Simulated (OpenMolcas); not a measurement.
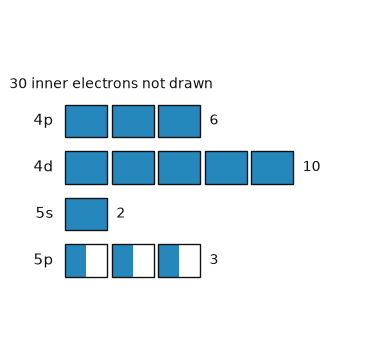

The outer shells of the leading configuration of the lowest level: a box for each of the 2l + 1 orbitals, shaded by the share of the shell that is filled, with the electron count at the right.

# Te⁺: multiconfigurational calculation (part 1 of 2)

Te⁺. Computed at this level: state-averaged RASSCF, active space 5 electrons in the shells 5s 5p 5d; RAS3 5d with at most 2 electrons, basis ANO-RCC-VTZP, DKH3 scalar Hamiltonian, spin-orbit coupling by RASSI with atomic mean-field integrals (OpenMolcas).

**Input**
```
&GATEWAY
Coord
1

Te 0.0 0.0 0.0
Basis=ANO-RCC-VTZP
Group=XYZ
NoMove
AngMom=0.0 0.0 0.0
AMFI
&SEWARD
Relativistic=R03O02
&RASSCF
FileOrb=start.orb
Symmetry=2
Spin=4
nActEl=5 0 0
Inactive=14 9
Ras2=1 3
CIRoot=1 1 1
SDav=1
CIMx=300
Iter=120 100
PrWF=0.3
OrbListing=Nothing
MaxOrb=0
Atom
>>> COPY $Project.JobIph JOBPRE
&RASSCF
FileOrb=start.orb
Symmetry=2
Spin=4
nActEl=5 0 2
Inactive=14 9
Ras2=1 3
Ras3=5 0
CIRoot=1 1 1
SDav=186
CIMx=300
Iter=120 100
PrWF=0.3
OrbListing=Nothing
MaxOrb=0
Thrs=2.0e-7 1.0e-1 5.0e-4
Atom
>>> COPY $Project.JobIph JOB001
&RASSCF
FileOrb=start.orb
Symmetry=2
Spin=2
nActEl=5 0 2
Inactive=14 9
Ras2=1 3
Ras3=5 0
CIRoot=8 8 1
SDav=381
CIMx=300
Iter=120 100
PrWF=0.3
OrbListing=Nothing
MaxOrb=0
Thrs=2.0e-7 1.0e-1 5.0e-4
Atom
>>> COPY $Project.JobIph JOB002
&RASSCF
FileOrb=start.orb
Symmetry=1
Spin=4
nActEl=5 0 2
Inactive=14 9
Ras2=1 3
Ras3=5 0
CIRoot=3 3 1
SDav=198
CIMx=300
Iter=120 100
PrWF=0.3
OrbListing=Nothing
MaxOrb=0
Thrs=2.0e-7 1.0e-1 5.0e-4
Atom
>>> COPY $Project.JobIph JOB003
&RASSCF
FileOrb=start.orb
Symmetry=1
Spin=2
nActEl=5 0 2
Inactive=14 9
Ras2=1 3
Ras3=5 0
CIRoot=5 5 1
SDav=354
CIMx=300
Iter=120 100
PrWF=0.3
OrbListing=Nothing
MaxOrb=0
Thrs=2.0e-7 1.0e-1 5.0e-4
Atom
>>> COPY $Project.JobIph JOB004
&RASSI
NrOfJobIphs=4 1 8 3 5
1
1 2 3 4 5 6 7 8
1 2 3
1 2 3 4 5
IphNames
JOB001
JOB002
JOB003
JOB004
EJob
SpinOrbit
DIPRint=1.0
SOCoupling=1000.0
Subsets=2
MEES
Property=10
'ANGMOM' 1 'ANGMOM' 2 'ANGMOM' 3 'MLTPL  1' 1 'MLTPL  1' 2 'MLTPL  1' 3
'AMFI' 1 'AMFI' 2 'AMFI' 3 'MLTPL  2' 6
SOProperty=3
'ANGMOM' 1 'ANGMOM' 2 'ANGMOM' 3
```

The file start.orb holds starting orbitals from an earlier step. A driver script formed the levels outside the program, from RASSI's spin-orbit matrix and the active-space energies, averaged over the components of each term or state.

Hardware: 1 thread of Intel Xeon (Granite Rapids), 128 GiB of memory available, shared host.

Launched with:
```bash
OMP_NUM_THREADS=1 MOLCAS_MEM=2252 MOLCAS_PROJECT=a pymolcas a.inp > a.log  # once for each step of the input, in one work folder
```

**Output (extracts)**
```
--- SEWARD ---
Basis set label: TE.ANO-RCC...7S6P4D2F1G.

      Electronic valence basis set:
      ------------------
      Associated Effective Charge  52.000000 au
      Associated Actual Charge     52.000000 au
      Nuclear Model: Point charge

      Shell  nPrim  nBasis  Cartesian Spherical Contaminant
         s      22       7        X
         p      19       6        X
         d      13       4                 X
         f       5       2                 X
         g       3       1                 X
Relativistic=R03O02
                  Relativistic Douglas-Kroll-Hess integrals:
                    - DKH order of Hamiltonian: 3
                    - DKH order of Properties : 2
--- RASSCF ---
Wave function specifications:
      -----------------------------

      Number of closed shell electrons          46
      Number of electrons in active shells       5
      Max number of holes in RAS1 space          0
      Max nr of electrons in RAS3 space          2
      Number of inactive orbitals               23
      Number of active orbitals                  9
      Number of secondary orbitals              36
      Spin quantum number                      1.5
      State symmetry                             2
Orbital specifications:
      -----------------------

      Symmetry species                           1   2
                                                ag  au
      Frozen orbitals                            0   0
      Inactive orbitals                         14   9
      Active orbitals                            6   3
      RAS1 orbitals                              0   0
      RAS2 orbitals                              1   3
      RAS3 orbitals                              5   0
      Secondary orbitals                        16  20
      Deleted orbitals                           0   0
      Number of basis functions                 36  32
      Number of CSFs                           186
      Number of root(s) required                 1
      Iter CI   SX   CI       RASSCF       Energy    max ROT     max BLB   max BLB  Level Ln srch  Step   QN
          iter iter root      energy       change     param      element    value   shift minimum  type update
 Nr of preliminary CI iterations:   1
      Total energies have been shifted. Add                -6000.00 au
        1   1    3    1  -790.94183126    0.00E+00  -2.49E-06   15  21 1 -1.68E-06   0.00   0.00    SX    NO
        2   1    2    1  -790.94183126   -2.00E-11   4.48E-07   13  19 1  2.98E-07   0.00   0.00    SX    NO
        3   1    2    1  -790.94183126   -5.46E-12  -1.14E-07   15  22 1  1.40E-07   0.00   0.00    SX    NO
        4   1    1    1  -790.94183126    5.46E-12   0.00E+00   13  19 1  3.40E-08   0.00   0.00    SX    NO
      Convergence after  4 iterations
        5   1    1    1  -790.94183126    8.19E-12   0.00E+00   13  19 1  3.40E-08   0.00   0.00    SX    NO
      Natural orbitals and occupation numbers for root  1
      sym 1:   1.964892   0.009645   0.009645   0.009645   0.009645   0.009645
      sym 2:   0.995629   0.995629   0.995629
::    RASSCF root number  1 Total energy:  -6790.94183126
--- RASSCF ---
Wave function specifications:
      -----------------------------

      Number of closed shell electrons          46
      Number of electrons in active shells       5
      Max number of holes in RAS1 space          0
      Max nr of electrons in RAS3 space          2
      Number of inactive orbitals               23
      Number of active orbitals                  9
      Number of secondary orbitals              36
      Spin quantum number                      0.5
      State symmetry                             2
Orbital specifications:
      -----------------------

      Symmetry species                           1   2
                                                ag  au
      Frozen orbitals                            0   0
      Inactive orbitals                         14   9
      Active orbitals                            6   3
      RAS1 orbitals                              0   0
      RAS2 orbitals                              1   3
      RAS3 orbitals                              5   0
      Secondary orbitals                        16  20
      Deleted orbitals                           0   0
      Number of basis functions                 36  32
      Number of CSFs                           381
      Number of root(s) required                 8
      Iter CI   SX   CI       RASSCF       Energy    max ROT     max BLB   max BLB  Level Ln srch  Step   QN
          iter iter root      energy       change     param      element    value   shift minimum  type update
 Nr of preliminary CI iterations:   1
      Total energies have been shifted. Add                -6000.00 au
        1   1    6    0  -790.85995369    0.00E+00  -1.90E-02   10  13 2 -9.04E-03*  0.00   0.00    SX    NO
        2   1    7    0  -790.86053068   -5.77E-04*  3.33E-03   15  22 1 -2.88E-03*  0.00   0.00    SX    NO
        3   1    7    0  -790.86054321   -1.25E-05*  6.23E-04   11  24 1  1.32E-03*  0.00   0.00    SX    NO
        4   1    6    0  -790.86054461   -1.40E-06*  2.01E-04   11  24 1 -7.30E-04*  0.00   0.00    SX    NO
        5   1    6    0  -790.86054496   -3.45E-07*  6.88E-05   11  24 1  3.88E-04   0.00   0.66    QN   YES
        6   1    4    0  -790.86054509   -1.30E-07  -6.86E-06   15  21 1  1.38E-06   0.00   1.00    QN   YES
      Convergence after  6 iterations
        7   1    4    0  -790.86054509   -2.09E-11  -6.86E-06   15  21 1  2.89E-07   0.00   1.00    QN   YES
      Natural orbitals and occupation numbers for root  1
      sym 1:   1.964516   0.009453   0.005040   0.019131   0.009873   0.011213
      sym 2:   0.993701   0.993530   0.993544
      Natural orbitals and occupation numbers for root  2
      sym 1:   1.964516   0.008924   0.019131   0.005135   0.010307   0.011213
      sym 2:   0.993697   0.993514   0.993563
      Natural orbitals and occupation numbers for root  3
      sym 1:   1.964516   0.009964   0.009351   0.011213   0.019131   0.005051
      sym 2:   0.993526   0.993700   0.993548
::    RASSCF root number  1 Total energy:  -6790.87480597
::    RASSCF root number  2 Total energy:  -6790.87480597
::    RASSCF root number  3 Total energy:  -6790.87480597
::    RASSCF root number  4 Total energy:  -6790.87480597
::    RASSCF root number  5 Total energy:  -6790.87480597
::    RASSCF root number  6 Total energy:  -6790.83677694
::    RASSCF root number  7 Total energy:  -6790.83677694
::    RASSCF root number  8 Total energy:  -6790.83677694
--- RASSCF ---
Wave function specifications:
      -----------------------------

      Number of closed shell electrons          46
      Number of electrons in active shells       5
      Max number of holes in RAS1 space          0
      Max nr of electrons in RAS3 space          2
      Number of inactive orbitals               23
      Number of active orbitals                  9
      Number of secondary orbitals              36
      Spin quantum number                      1.5
      State symmetry                             1
Orbital specifications:
      -----------------------

      Symmetry species                           1   2
                                                ag  au
      Frozen orbitals                            0   0
      Inactive orbitals                         14   9
      Active orbitals                            6   3
      RAS1 orbitals                              0   0
      RAS2 orbitals                              1   3
      RAS3 orbitals                              5   0
      Secondary orbitals                        16  20
      Deleted orbitals                           0   0
      Number of basis functions                 36  32
      Number of CSFs                           198
      Number of root(s) required                 3
      Iter CI   SX   CI       RASSCF       Energy    max ROT     max BLB   max BLB  Level Ln srch  Step   QN
          iter iter root      energy       change     param      element    value   shift minimum  type update
 Nr of preliminary CI iterations:   1
      Total energies have been shifted. Add                -6000.00 au
        1   1    2    0  -790.61854935    0.00E+00  -7.48E-08    9  22 1 -1.21E-07   0.00   0.00    SX    NO
        2   1    2    0  -790.61854935   -1.00E-11   1.25E-08   13  26 1 -3.37E-08   0.00   0.00    SX    NO
        3   1    1    0  -790.61854935   -9.09E-13   0.00E+00   13  26 1  8.27E-09   0.00   0.00    SX    NO
        4   1    1    0  -790.61854935   -9.09E-13   0.00E+00   13  26 1  8.24E-09   0.00   0.00    SX    NO
      Convergence after  4 iterations
        5   1    1    0  -790.61854935    0.00E+00   0.00E+00   13  26 1  8.24E-09   0.00   0.00    SX    NO
      Natural orbitals and occupation numbers for root  1
      sym 1:   1.120845   0.005776   0.063356   0.049171   0.049171   0.005776
      sym 2:   0.957541   0.957541   1.790823
      Natural orbitals and occupation numbers for root  2
      sym 1:   1.120845   0.049171   0.063356   0.049171   0.005776   0.005776
      sym 2:   0.957541   1.790823   0.957541
      Natural orbitals and occupation numbers for root  3
      sym 1:   1.120845   0.049171   0.005776   0.005776   0.049171   0.063356
      sym 2:   1.790823   0.957541   0.957541
::    RASSCF root number  1 Total energy:  -6790.61854935
::    RASSCF root number  2 Total energy:  -6790.61854935
::    RASSCF root number  3 Total energy:  -6790.61854935
--- RASSCF ---
Wave function specifications:
      -----------------------------

      Number of closed shell electrons          46
      Number of electrons in active shells       5
      Max number of holes in RAS1 space          0
      Max nr of electrons in RAS3 space          2
      Number of inactive orbitals               23
      Number of active orbitals                  9
      Number of secondary orbitals              36
      Spin quantum number                      0.5
      State symmetry                             1
Orbital specifications:
      -----------------------

      Symmetry species                           1   2
                                                ag  au
      Frozen orbitals                            0   0
      Inactive orbitals                         14   9
      Active orbitals                            6   3
      RAS1 orbitals                              0   0
      RAS2 orbitals                              1   3
      RAS3 orbitals                              5   0
      Secondary orbitals                        16  20
      Deleted orbitals                           0   0
      Number of basis functions                 36  32
      Number of CSFs                           354
      Number of root(s) required                 5
      Iter CI   SX   CI       RASSCF       Energy    max ROT     max BLB   max BLB  Level Ln srch  Step   QN
          iter iter root      energy       change     param      element    value   shift minimum  type update
 Nr of preliminary CI iterations:   1
      Total energies have been shifted. Add                -6000.00 au
        1   1    7    0  -790.53231583    0.00E+00  -1.31E-02   10  13 2 -8.27E-03*  0.00   0.00    SX    NO
        2   1    7    0  -790.53279071   -4.75E-04*  2.28E-03   10  24 1 -3.38E-03*  0.00   0.00    SX    NO
        3   1    7    0  -790.53280640   -1.57E-05*  8.27E-04   10  24 1  2.02E-03*  0.00   0.00    SX    NO
        4   1    7    0  -790.53280924   -2.84E-06*  3.36E-04   10  24 1 -1.10E-03*  0.00   0.00    SX    NO
        5   1    6    0  -790.53280998   -7.36E-07*  1.09E-04   10  24 1  5.83E-04*  0.00   0.66    QN   YES
        6   1    4    0  -790.53281025   -2.76E-07* -1.59E-06   14  20 1  1.41E-06   0.00   1.00    QN   YES
        7   1    3    0  -790.53281025   -1.09E-11  -1.32E-07    7  16 2 -3.66E-07   0.00   1.01    QN   YES
      Convergence after  7 iterations
        8   1    3    0  -790.53281025   -3.64E-12  -1.32E-07   15  22 1 -1.30E-08   0.00   1.01    QN   YES
      Natural orbitals and occupation numbers for root  1
      sym 1:   1.245736   0.029928   0.073368   0.073369   0.029592   0.100693
      sym 2:   0.557254   1.448450   1.441609
      Natural orbitals and occupation numbers for root  2
      sym 1:   1.245735   0.058795   0.073315   0.058870   0.100749   0.015224
      sym 2:   0.852411   1.740967   0.853934
      Natural orbitals and occupation numbers for root  3
      sym 1:   1.245735   0.100749   0.073315   0.058751   0.058914   0.015224
      sym 2:   0.851515   0.854833   1.740965
::    RASSCF root number  1 Total energy:  -6790.53281025
::    RASSCF root number  2 Total energy:  -6790.53281025
::    RASSCF root number  3 Total energy:  -6790.53281025
::    RASSCF root number  4 Total energy:  -6790.53281025
::    RASSCF root number  5 Total energy:  -6790.53281025
```

(Continued in part 2.) Outcome of the run: converged.

Run time: the OpenMolcas run behind this took 21 s of wall time on one thread of Intel Xeon 6975P-C (Granite Rapids). The machine was shared, so the time is rough.
